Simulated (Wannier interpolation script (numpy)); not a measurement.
# Spin Hall conductivity of TiAu by two programs

TiAu (space group P4/nmm, No. 129); a = 3.322 Å and c = 6.103 Å. The same cell went through two programs with PBE and spin–orbit coupling: the unnamed code with PAW potentials and a cutoff of 420 eV, Quantum ESPRESSO with norm-conserving potentials and 857 eV. Both sets of Wannier functions (4 × 4 × 3 k-points) were summed by one script, so the plot compares the states and their Wannier functions, not the sum. Here σ^z_xy means spin along z carried along x by a field along y, in units of (ħ/e) S/cm; papers that use ħ/2e print twice the number. Here x lies along a and z along c.

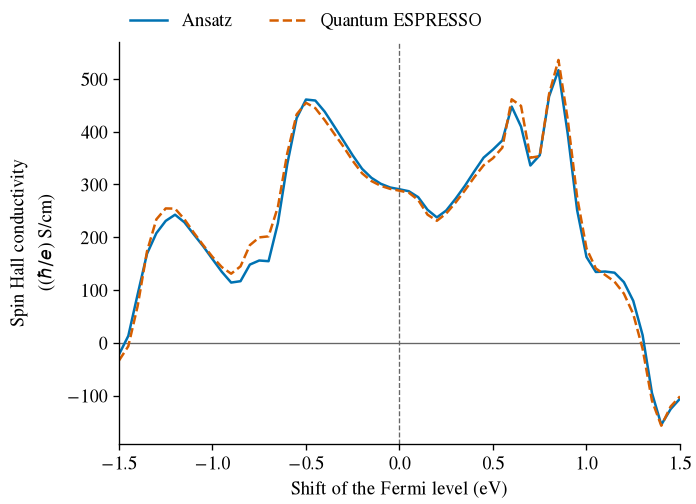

At the Fermi level the spin Hall conductivity σ^z_xy is 291 with the unnamed code and 288 (ħ/e) S/cm with Quantum ESPRESSO. Over the range shown the curves lie at most 47 (ħ/e) S/cm apart, at −0.70 eV, or 9 % of the largest value. Only the intrinsic part is computed, which comes from the bands of the perfect crystal; scattering at impurities adds to it in experiment. Whether TiAu takes this structure at room conditions isn't tested here.

Wall times in the study that this comes from, which may hold more runs than are used here (PBE, spin-orbit, TiAu, 4 atoms), on shared hosts:

| program | run | k-mesh | cutoff | hardware | wall time |
| --- | --- | --- | --- | --- | --- |
| Wannier interpolation script | sums over meshes up to 48×48×36 | 4×4×3 | 420 eV | 4 threads of Arm Neoverse V1 | 2.4 min |
| Quantum ESPRESSO's pw.x | SCF | 5×5×3 | 857.2 eV | 4 MPI ranks of Arm Neoverse V1 | 51 s |
| Quantum ESPRESSO's pw.x | states at fixed density | 4×4×3 | 857.2 eV | 4 MPI ranks of Arm Neoverse V1 | 5.5 min |
| Wannier interpolation script | sums over meshes up to 48×48×36 | 4×4×3 | 857.2 eV | 4 threads of Arm Neoverse V1 | 82 s |

Each time is that of one step. Some steps read the files of earlier runs, which need not all be listed here.
